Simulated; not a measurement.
Run report: CH3OSi (charge −1), single-point calculation

System: CH3OSi, charge −1.
Method: RKS wB97M-V/def2-TZVPPD.

The geometry comes from this level: PBE0-D4/def2-TZVPD.

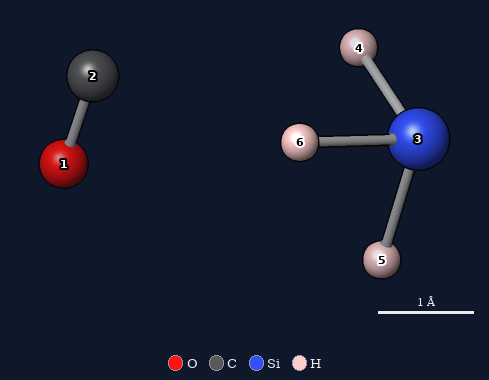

The structure as given in the input (ball-and-stick view, seen at a tilt; atoms are numbered from 1 in the order of the input).

## Input file
```yaml
crystal:
  periodic: [false, false, false]
  atoms:
    - {symbol: O, position_ang: [0.347810, -1.924281, 1.278766]}
    - {symbol: C, position_ang: [-0.679180, -1.468167, 1.160994]}
    - {symbol: Si, position_ang: [-0.022452, 1.374809, -0.897555]}
    - {symbol: H, position_ang: [-0.687635, 0.025330, -1.239122]}
    - {symbol: H, position_ang: [1.390767, 0.772767, -0.759378]}
    - {symbol: H, position_ang: [-0.334762, 1.278484, 0.610298]}
basis:
  gaussian: {orbitals: "def2-TZVPPD.json"}
total_charge: -1
hamiltonian: {xc: {name: wB97M-V}}
```

Run as:
```bash
dft run in.yaml --threads 2 --pin off --events-out ev --progress --plain --max-ram 4352MiB
```

## What the program printed
```
Functional definition: wB97M-V
  name "wB97M-V"
  cite "Mardirossian & Head-Gordon, J. Chem. Phys. 144, 214110 (2016) doi:10.1063/1.4952647"
  cite "Becke, J. Chem. Phys. 107, 8554 (1997) doi:10.1063/1.475007"
  cite "Vydrov & Van Voorhis, J. Chem. Phys. 133, 244103 (2010) doi:10.1063/1.3521275"
  # Of w^i u^j: cxij and so on, Table III.
  parameter omega = 0.3/bohr
  parameter cx = 0.15
  parameter cx01 = 1.007
  parameter cx10 = 0.259
  parameter css00 = 0.443
  parameter css04 = -1.437
  parameter css10 = -4.535
  parameter css20 = -3.390
  parameter css43 = 4.278
  parameter cos00 = 1.000
  parameter cos10 = 1.358
  parameter cos20 = 2.924
  parameter cos21 = -8.812
  parameter cos60 = -1.390
  parameter cos61 = 9.142
  parameter b = 6.0
  parameter c = 0.01
  gx(w, u) = 1 - cx + cx01*u + cx10*w
  gss(w, u) = css00 + css04*u^4 + css10*w + css20*w^2 + css43*w^4*u^3
  gos(w, u) = cos00 + cos10*w + (cos20 + cos21*u)*w^2 + (cos60 + cos61*u)*w^6
  exchange = spin_sum(e_x_unif_sr(omega)*gx(b97_w, b97_u_x)) + cx*exact_x_sr(omega) + exact_x_lr(omega)
  correlation = spin_sum(e_c_pw_mod_same_spin*gss(b97_w, b97_u_same))
      + integral(e_c_pw_mod_opposite_spin*gos(b97_w_opposite, b97_u_opposite)) + vv10(b, c)
845 factors; their error is unknown
247 factors; integrals over basis functions are off by at most 2.5e-5 eV
mean field evaluation 1: about -11008.5328 eV, gradient 1.5e1 eV
mean field evaluation 2: about -11009.2950 eV, gradient 8.7e0 eV
mean field evaluation 4: about -11009.4352 eV, gradient 1.9e0 eV
mean field evaluation 8: about -11009.4499 eV, gradient 7.9e-2 eV
mean field evaluation 16: about -11009.4596 eV, gradient 2.0e-4 eV
mean field -11009.45958697 eV, -404.5901773415 hartree, gradient 1.5e-5 eV, S^2 0.000000; 0 other end points of the search recorded, 0 dependent functions left out
reference -11009.45965093 eV, -404.5901796919 hartree; 16, 16 occupied and 160, 160 virtual orbitals, 845 factors
Total energy: -11009.45965093 eV, -404.5901796919 hartree
```

## Summary

| quantity | value |
| --- | --- |
| outcome | converged |
| total energy | −11009.4597 eV |
| SCF solution under orbital rotations | stable |
| hardware | 2 threads of Arm Neoverse V2, 23 GiB of memory available, shared host |
| wall time | 6 s (CPU time 11 s) |
| peak memory | 0.4 GiB |
